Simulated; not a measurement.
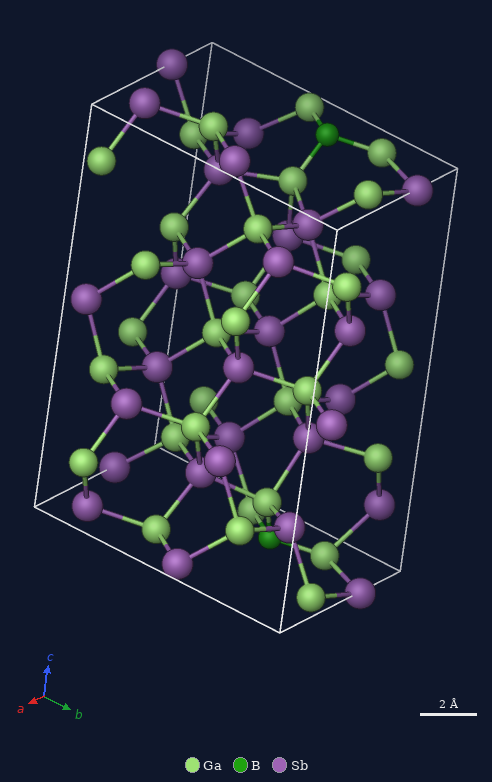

**Figure 1.** The input geometry (ball-and-stick view of the cell of the calculation, seen slightly off an axis). An atom can appear more than once, as a periodic image.

Run report: Ga$_{24}$Sb$_{23}$B, single-point calculation (part 1 of 2)

The run: single-point calculation of Ga$_{24}$Sb$_{23}$B (defect cell, 48 atoms in the cell). Method and program: DFT PBE, scalar-relativistic, plane waves, PAW, spin-polarised.

The structure derives from a Materials Project entry.

### The input
```yaml
crystal:
  lattice:
    - [6.480779, -3.741679, 7.132965]
    - [-6.480779, 3.741679, 7.132965]
    - [-6.480779, -11.225038, -7.132964]
  atoms:
    - { symbol: Ga, position: [0.1201880199, 0.4558651275, 7.3229e-05], spin: 0.2 }
    - { symbol: Ga, position: [0.583722589, 0.9225844867, 1.56559e-05] }
    - { symbol: Ga, position: [0.7475503376, 0.5913345199, 0.8366384913] }
    - { symbol: Ga, position: [0.253612498, 0.0881253835, 0.8380699527] }
    - { symbol: Ga, position: [0.4181039206, 0.7530744763, 0.6723473917] }
    - { symbol: Ga, position: [0.9185889066, 0.2565390013, 0.668405955] }
    - { symbol: Ga, position: [0.0819291989, 0.920181237, 0.5001894067] }
    - { symbol: Ga, position: [0.5818257426, 0.4200488018, 0.499951126] }
    - { symbol: Ga, position: [0.7457719357, 0.0807625653, 0.3277959656] }
    - { symbol: Ga, position: [0.2501975689, 0.58814289, 0.3316378757] }
    - { symbol: Ga, position: [0.4156276378, 0.2501819259, 0.1620452919] }
    - { symbol: Ga, position: [0.9110353719, 0.7547495502, 0.1635069226] }
    - { symbol: Ga, position: [0.1883440585, 0.7843534126, 0.0001241635], spin: 0.2 }
    - { symbol: Ga, position: [0.6747090244, 0.3363690621, 9.54025e-05] }
    - { symbol: Ga, position: [0.8463183327, 0.0026730706, 0.8361920441] }
    - { symbol: Ga, position: [0.3239400418, 0.5186036935, 0.868107576], spin: 0.2 }
    - { symbol: Ga, position: [0.5031377965, 0.1688894372, 0.6716610195] }
    - { symbol: Ga, position: [0.0022926711, 0.6648887268, 0.6690902461] }
    - { symbol: Ga, position: [0.1681073637, 0.3344700672, 0.5023340456] }
    - { symbol: Ga, position: [0.6657363705, 0.832158789, 0.497796058] }
    - { symbol: Ga, position: [0.8316335835, 0.4973101552, 0.3285700679] }
    - { symbol: Ga, position: [0.3332982003, -0.0041080174, 0.3310974919] }
    - { symbol: Ga, position: [0.4560392666, 0.6505850878, 0.1319903273], spin: 0.2 }
    - { symbol: Ga, position: [0.0100682339, 0.1665340438, 0.163934503] }
    - { symbol: B, position: [0.2683409627, 0.6009309112, 9.4872e-05], spin: 0.2 }
    - { symbol: Sb, position: [0.7717536856, 0.1040237399, 2.32653e-05] }
    - { symbol: Sb, position: [0.9455657382, 0.7709286946, 0.8409764402] }
    - { symbol: Sb, position: [0.4346616409, 0.2805643347, 0.8384119948] }
    - { symbol: Sb, position: [0.6065696256, 0.9368517577, 0.6701320431] }
    - { symbol: Sb, position: [0.1123609846, 0.4407277777, 0.6754959288] }
    - { symbol: Sb, position: [0.2716394429, 0.1036900959, 0.5005751449] }
    - { symbol: Sb, position: [0.7711640784, 0.6032051383, 0.4996109062] }
    - { symbol: Sb, position: [0.9364870588, 0.2667432939, 0.330063123] }
    - { symbol: Sb, position: [0.4368909432, 0.7652530799, 0.3245929505] }
    - { symbol: Sb, position: [0.596423208, 0.4423299581, 0.1618121353] }
    - { symbol: Sb, position: [0.1047166919, 0.9300881339, 0.1592145272] }
    - { symbol: Sb, position: [0.3457085351, 0.0063184448, 8.90519e-05] }
    - { symbol: Sb, position: [0.866358685, 0.5174564176, 8.25208e-05] }
    - { symbol: Sb, position: [0.0263470185, 0.197968979, 0.8401676993] }
    - { symbol: Sb, position: [0.5108344473, 0.6792822543, 0.8381793717] }
    - { symbol: Sb, position: [0.6866943778, 0.3556177742, 0.6688781541] }
    - { symbol: Sb, position: [0.1856855897, 0.854322198, 0.6685251304] }
    - { symbol: Sb, position: [0.3512588163, 0.5220384254, 0.5002871901] }
    - { symbol: Sb, position: [0.8509843967, 0.0217289761, 0.4998363369] }
    - { symbol: Sb, position: [0.0178849206, 0.6868254482, 0.3312711437] }
    - { symbol: Sb, position: [0.5171967751, 0.185892579, 0.3315904261] }
    - { symbol: Sb, position: [0.6727782615, 0.8411851961, 0.1619119064] }
    - { symbol: Sb, position: [0.1861877386, 0.3577835325, 0.1599131003] }
magnetization:
  spin_polarized: true
basis:
  ecutwfc: 420
  fft_grid_basis: typed
kpoints:
  mp_grid: { grid: [1, 1, 1] }
hamiltonian:
  xc: pbe
  pseudopotentials: { kind: paw }
scf:
  occupations: { method: gaussian, width: 0.05 }
output:
  forces: true
  stress: false
  eigenvalues: true
  bader: true
  write_density: true
  volumetric_format: npy
  populations: true
```

Launch command:
```bash
dft run input.yaml --threads 8 --pin off --max-ram 16384MiB --backend cpu --events-out ev --progress --plain --runs-dir out
```

### Output
```
Engine: dft, aarch64-unknown-linux-gnu
Pseudopotentials: kind: paw
Pseudopotential: Ga, paw, valence charge 13, recommended cutoff 420 eV (normal), Ga.paw
Pseudopotential: B, paw, valence charge 3, recommended cutoff 420 eV (normal), B.paw
Pseudopotential: Sb, paw, valence charge 15, recommended cutoff 420 eV (normal), Sb.paw
Functional definition: PBE
  parameter kappa = 0.804
  parameter beta = 0.06672455060314922
  exchange = pbe_x(kappa = kappa, mu = beta*pi^2/3)
  correlation = pbe_c(beta = beta)
Crystal: 48 atoms, lattice volume = 1383.738 Å³
Basis set: ecut = 420 eV, 27057 PW (Γ), exchange–correlation on 144×144×200 points (8 copies of the dense FFT grid, shifted against one another)
Bands: 397, of which v1, the nominal top of the filled ones, is band 330 counted from 1 (329 counted from 0)
Symmetry: 1 space group operations
Space group: P1 (ITA 1), of the structure as read, at distance tolerance 1.1e-4 Å
Magnetic group: BNS 1.1 (UNI 1), of the structure as read, at distance tolerance 1.1e-4 Å
k-points: 1
Non-local potential: Ga, projectors of the file, l = 0: 2, l = 1: 2, l = 2: 3, l = 3: 1
Non-local potential: B, projectors of the file, l = 0: 2, l = 1: 2, l = 2: 1
Non-local potential: Sb, projectors of the file, l = 0: 2, l = 1: 2, l = 2: 2, l = 3: 2
PAW form: soft (Blöchl's): semilocal exchange-correlation on the pseudo side does not see the compensation charge
PAW one-centre angular grid: Ga, 590 points (default); XC on 64 Gauss nodes
PAW one-centre angular grid: B, 110 points (default); XC on 64 Gauss nodes
PAW one-centre angular grid: Sb, 590 points (default); XC on 64 Gauss nodes
Initial density: superposition of atomic densities (chi_scale 0.1, normalization cell)
Starting moments: Σ|m| = 1 μB on 5 of 48 sites
Initial wavefunctions: pseudopotential atomic-orbital guess
Functional: x = pbe(κ = 0.804, μ = 0.2195149727645171), c = pbe(β = 0.06672455060314922)
iter 1 solved again at ethr=2.81e-3 eV; its pass at ethr=3.10e-3 eV (dr2=1.86e1 eV) is discarded
SCF iter   1: F=—  HF=-240099.695175 eV  |F-HF|=—  |Δ(HF+E_count)|=         —  Δρ=1.56e-2 (↑1.50e-2 ↓1.56e-2)  dr2=1.85e1  dr2_m=3.26e-1  M=0.288 μB ∫|m|=0.329 μB  β_m=0.30  ethr=2.81e-3  ⟨swp⟩=1.0  Hψ=4052  notcnv=0
preconditioner: auto → Kerker (q_TF=auto, 2.412 Å⁻¹)  [metal: Δε(μ)=0.029 eV  Ē_g=13.279 eV  σ=0.050 eV  W_gap=0.31  n_scr=316 (ndim 8)  ℏωp=20.7 eV  f_vac=0.020  D(μ)=36.50/eV (n_scr^D=244)]
spin=Collinear: Kerker preconditioning applied to the charge; magnetization (m = ρ↑ − ρ↓) channel mixes plain (no charge-response kernel on spin).
SCF iter   2: F=—  HF=-240097.983118 eV  |F-HF|=—  |Δ(HF+E_count)|=    1.71e0  Δρ=1.16e-2 (↑1.10e-2 ↓1.16e-2)  dr2=9.49e0  dr2_m=1.62e-1  M=0.237 μB ∫|m|=0.273 μB  β_m=0.30  ethr=2.81e-3  ⟨swp⟩=2.0  Hψ=970  notcnv=0
SCF iter   3: F=—  HF=-240096.806584 eV  |F-HF|=—  |Δ(HF+E_count)|=    1.18e0  Δρ=4.75e-3 (↑4.54e-3 ↓4.75e-3)  dr2=1.24e0  dr2_m=7.98e-2  M=0.177 μB ∫|m|=0.218 μB  β_m=0.30  ethr=1.44e-3  ⟨swp⟩=3.5  Hψ=1180  notcnv=0  defer=63
SCF iter   4: F=—  HF=-240096.697920 eV  |F-HF|=—  |Δ(HF+E_count)|=   1.09e-1  Δρ=2.57e-3 (↑2.57e-3 ↓2.18e-3)  dr2=3.00e-1  dr2_m=4.05e-2  M=0.189 μB ∫|m|=0.214 μB  β_m=0.30  ethr=1.88e-4  ⟨swp⟩=2.0  Hψ=1241  notcnv=0  defer=118
SCF iter   5: F=—  HF=-240096.695463 eV  |F-HF|=—  |Δ(HF+E_count)|=   2.46e-3  Δρ=1.78e-3 (↑1.78e-3 ↓1.71e-3)  dr2=1.23e-1  dr2_m=2.03e-2  M=0.171 μB ∫|m|=0.194 μB  β_m=0.30  ethr=4.55e-5  ⟨swp⟩=2.0  Hψ=830  notcnv=0  defer=118
SCF iter   6: F=—  HF=-240096.716013 eV  |F-HF|=—  |Δ(HF+E_count)|=   2.05e-2  Δρ=1.31e-3 (↑1.07e-3 ↓1.31e-3)  dr2=7.01e-2  dr2_m=1.02e-2  M=0.152 μB ∫|m|=0.174 μB  β_m=0.30  ethr=1.87e-5  ⟨swp⟩=2.0  Hψ=1046  notcnv=0  defer=118
SCF iter   7: F=—  HF=-240096.746272 eV  |F-HF|=—  |Δ(HF+E_count)|=   3.03e-2  Δρ=7.16e-4 (↑7.16e-4 ↓6.41e-4)  dr2=6.23e-3  dr2_m=5.10e-3  M=0.146 μB ∫|m|=0.164 μB  β_m=0.30  ethr=1.06e-5  ⟨swp⟩=2.5  Hψ=1015  notcnv=0  defer=118
Mixer restart at iter 7: flushing history
spin-set hold released at iteration 7 (site moments contracting): the magnetisation degrees of freedom join the quasi-Newton model from the next iteration; the mixer history was flushed
SCF iter   8: F=—  HF=-240096.747343 eV  |F-HF|=—  |Δ(HF+E_count)|=   1.07e-3  Δρ=5.25e-4 (↑5.25e-4 ↓4.49e-4)  dr2=4.83e-3  dr2_m=2.57e-3  M=0.132 μB ∫|m|=0.149 μB  β_m=0.65  ethr=9.43e-7  ⟨swp⟩=1.5  Hψ=748  notcnv=0  defer=118
SCF iter   9: F=—  HF=-240096.749846 eV  |F-HF|=—  |Δ(HF+E_count)|=   2.50e-3  Δρ=7.35e-5 (↑7.35e-5 ↓7.18e-5)  dr2=1.64e-3  dr2_m=1.96e-5  M=0.080 μB ∫|m|=0.091 μB  β_m=0.63  ethr=7.32e-7  ⟨swp⟩=2.0  Hψ=868  notcnv=0  defer=118
SCF iter  10: F=—  HF=-240096.750052 eV  |F-HF|=—  |Δ(HF+E_count)|=   2.06e-4  Δρ=5.68e-5 (↑5.04e-5 ↓5.68e-5)  dr2=1.12e-3  dr2_m=1.15e-5  M=0.063 μB ∫|m|=0.071 μB  β_m=0.72  ethr=2.49e-7  ⟨swp⟩=2.0  Hψ=1106  notcnv=0  defer=118
SCF iter  11: F=—  HF=-240096.750303 eV  |F-HF|=—  |Δ(HF+E_count)|=   2.50e-4  Δρ=2.52e-5 (↑2.52e-5 ↓2.28e-5)  dr2=3.31e-4  dr2_m=1.18e-6  M=0.026 μB ∫|m|=0.029 μB  β_m=0.79  ethr=1.70e-7  ⟨swp⟩=2.0  Hψ=868  notcnv=0  defer=118
SCF iter  12: F=—  HF=-240096.750298 eV  |F-HF|=—  |Δ(HF+E_count)|=   4.25e-6  Δρ=1.37e-5 (↑1.27e-5 ↓1.37e-5)  dr2=3.92e-5  dr2_m=6.34e-7  M=0.001 μB ∫|m|=0.009 μB  β_m=0.89  ethr=5.01e-8  ⟨swp⟩=2.0  Hψ=868  notcnv=0  defer=118
SCF iter  13: F=—  HF=-240096.750661 eV  |F-HF|=—  |Δ(HF+E_count)|=   3.63e-4  Δρ=6.86e-6 (↑6.86e-6 ↓5.75e-6)  dr2=6.70e-6  dr2_m=1.18e-7  M=-0.002 μB ∫|m|=0.004 μB  β_m=0.95  ethr=5.94e-9  ⟨swp⟩=2.0  Hψ=1019  notcnv=0  defer=118
SCF iter  14: F=—  HF=-240096.750666 eV  |F-HF|=—  |Δ(HF+E_count)|=   4.55e-6  Δρ=4.93e-6 (↑4.93e-6 ↓4.85e-6)  dr2=2.01e-6  dr2_m=1.40e-8  M=-0.002 μB ∫|m|=0.002 μB  β_m=0.76  ethr=1.02e-9  ⟨swp⟩=2.0  Hψ=1108  notcnv=0  defer=118
SCF iter  15: F=—  HF=-240096.750665 eV  |F-HF|=—  |Δ(HF+E_count)|=   5.73e-7  Δρ=2.09e-6 (↑1.79e-6 ↓2.09e-6)  dr2=5.63e-7  dr2_m=7.16e-9  M=-0.002 μB ∫|m|=0.002 μB  β_m=0.85  ethr=3.04e-10  ⟨swp⟩=2.0  Hψ=1108  notcnv=0  defer=118
SCF iter  16: F=—  HF=-240096.750665 eV  |F-HF|=—  |Δ(HF+E_count)|=   2.11e-7  Δρ=8.60e-7 (↑7.66e-7 ↓8.60e-7)  dr2=1.74e-7  dr2_m=1.32e-9  M=-0.001 μB ∫|m|=0.001 μB  β_m=0.93  ethr=8.53e-11  ⟨swp⟩=2.0  Hψ=1105  notcnv=0  defer=118
SCF iter  17: F=-240096.750665 eV  HF=-240096.750665 eV  |F-HF|=1.25e-8  |Δ(HF+E_count)|=   2.50e-8  Δρ=4.19e-7 (↑2.97e-7 ↓4.19e-7)  dr2=2.51e-8  dr2_m=3.82e-10  M=-0.000 μB ∫|m|=0.000 μB  ethr=1.52e-11  ⟨swp⟩=11.0  Hψ=3806  notcnv=0
SCF 1 converged in 17 iterations: F = -240096.750665 eV  dr2 = 2.51e-8
  greatest PAW one-centre occupation: 0.995 electrons in one spin orbital (limit 2), on the Sb atom at site 37 (counted from 0), in its partial waves of l = 2
```

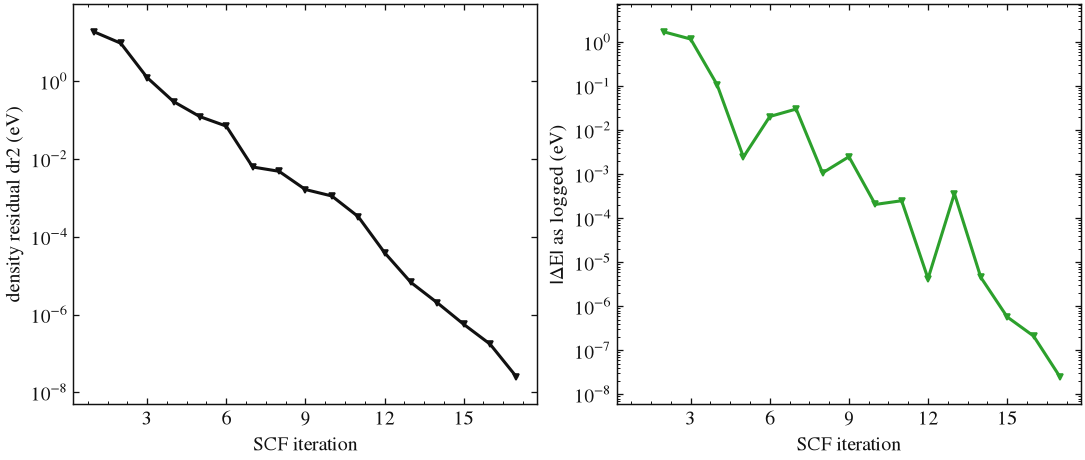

**Figure 2.** Convergence of the self-consistent field: density residual dr2 and size of the energy change against the SCF iteration. The residual falls at every step.

```
WARN: the starting moments were not kept: the SCF closed with an absolute magnetisation of 4.7e-4 μB, where they sum to 1 μB in size (5 sites). That is at most 0.1 of that sum. Measured as dr2_m measures the in/out step, that magnetisation stands 1.7e-9 eV from none, at or under the dr2_threshold of 1.0e-7 eV: it is no larger than a step whose dr2_m would equal this threshold. The system may hold no moment; this SCF shows only that its start led to no more than that. To try another start: raise the starting moments (crystal.atoms[].spin, magnetization.per_species, magnetization.initial_magnetization, or on a non-collinear deck that types none of these the spinor_matrix: blocks that start its atoms; where the total moment is fixed, keep their sum and leave initial_magnetization as it is; typed ones take the place of any that the run laid by itself, positive ones on a crystal's lanthanoids without a Hubbard term where scf.initial_density.shell_occupations: [] is typed) or, if the notice of its spin-set hold's release reads "site moments contracting" or "site moments show no strong build", lengthen the hold (scf.mixing.spin_hold: { on: { confirm: 4 } }). Each may lead to a state that holds a moment. A second SCF, from the converged charge density, with the starting moments and any scf.initial_density.shell_occupations laid on it anew, would have followed, and was not run: the deck does not ask for one (magnetization.retry_lost_moments is false, the default). To let it run, set magnetization.retry_lost_moments: true and run the deck again, where that key's refused combinations let it; where memory then withholds it, that run's warning says so.
SCF converged after 17 iterations
Magnetization: -0.0004 μB (329.9998 up, 330.0002 down)
Absolute magnetization: 0.0005 μB (∫|ρ↑−ρ↓|, with the PAW one-centre terms)
Spin contamination: 0.0000 ħ² per cell (⟨S²⟩ above its minimum at these occupations)
Per-site moments (μB) at R_I (Å): [(-6.498421799037998e-7, 0.8627405118209691), (-1.2226499284385308e-6, 1.0872784033179606), (-1.7721555463712351e-6, 1.0954756083427812), (-1.9599851270212544e-6, 1.0984898928020264), (-1.3782896795196614e-6, 1.0962195141314022), (-1.1311850743642592e-6, 1.0922901104473814), (-1.4526915881385982e-6, 1.094348127933796), (-1.4556803027666849e-6, 1.0944000194320225), (-1.3788591967256576e-6, 1.0962209121498798), (-1.1303545459522946e-6, 1.0922159432504253), (-1.9611675351459413e-6, 1.0984701629106277), (-1.7812536363998495e-6, 1.095462018105862), (-2.17963609825148e-6, 0.86819371115477), (-1.7929928898165554e-6, 1.0918682632883245), (-1.0267027910394422e-6, 1.0938602894810587), (-7.764253089858076e-7, 0.8804489716659318), (-7.825373481165942e-7, 1.097839764884376), (-1.2327741895241867e-6, 1.0914846811644956), (-8.416847065889961e-7, 1.0960884412501137), (-8.41240425089576e-7, 1.096145694399893), (-7.815326354796437e-7, 1.0978299438580548), (-1.2334136702887651e-6, 1.091549744860658), (-7.721633871740744e-7, 0.8804364736455755), (-1.0289170278459867e-6, 1.0939687426309241), (-1.068138696997248e-5, 0.8627405118209691), (-8.074640279599262e-6, 1.0872784033179606), (-6.7943110754269384e-6, 1.098978276586143), (-8.491350807923498e-6, 1.0984898928020264), (-5.341318624075046e-6, 1.1010211013845006), (-7.011799649477496e-6, 1.0914846811644956), (-5.249382019791847e-6, 1.0960884412501137), (-5.244535799360917e-6, 1.096145694399893), (-5.337490607403195e-6, 1.101006469088663), (-7.0211075561810155e-6, 1.091549744860658), (-8.494286238854185e-6, 1.0985756984475339), (-6.7940910489545354e-6, 1.0990444406586113), (-8.7257058055807e-6, 1.0921116185248085), (-9.80305475996156e-6, 1.0972444720641157), (-8.202238600785406e-6, 1.0938602894810587), (-8.08860136833669e-6, 1.0954756083427812), (-6.223594859941605e-6, 1.0943648470945129), (-6.952720495404781e-6, 1.0962195141314022), (-6.206526939750077e-6, 1.0944000194320225), (-6.2019632865198e-6, 1.094348127933796), (-6.226808399524605e-6, 1.0944008859316101), (-6.947862977783802e-6, 1.0962209121498798), (-8.088828116658632e-6, 1.095462018105862), (-8.192958668423971e-6, 1.0939687426309241)]
Free energy (F): -240096.750665 eV
Harris-Foulkes:  -240096.750665 eV  (|F-HF|=1.25e-8)
Internal energy: -240096.703986 eV  (E = F + TS)
E sigma→0 (E₀):  -240096.727326 eV
Entropy (-TS):   -0.046680 eV (-0.972 meV/atom)
Fermi energy:    7.499329 eV
```

Timing: the run behind this (48 atoms in its input) needed 81 s of wall time on 8 threads of Arm Neoverse V2, with a peak memory of 3.1 GiB. The host was shared, and the program was a development build.
